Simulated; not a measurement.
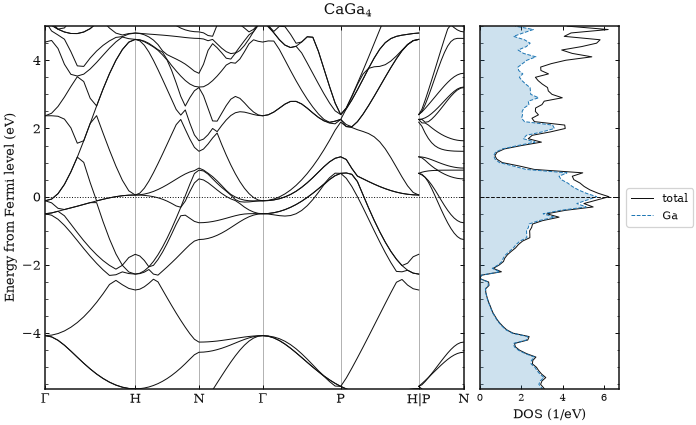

Band structure and density of states of CaGa4, space group Im-3m, 5 atoms in the cell. DFT PBE, scalar-relativistic, plane waves, PAW, no spin polarisation, 8×8×8 k mesh. Energies are counted from the Fermi level. The partial curves are projected on Löwdin-orthogonalised atomic shells; they sum to less than the total at higher energies, where shells without a projector contribute.

A metal: 6 bands cross the Fermi level along this path. Bands cross the Fermi level on every line of the path. At P the nearest levels lie 5.56 eV below and 0.69 eV above the Fermi level. The density of states at the Fermi level is about 5.6 per eV and cell (mean within 0.25 eV), or 1.1 per atom.

The structure is an invented one, so it need not be a known or stable phase.

The PBE single point behind this (5 atoms in its input) took 48 s (wall time) on one thread of Arm Neoverse V1, with a peak memory of 0.56 GiB. The host was shared, so the time is rough. The program was a development build.
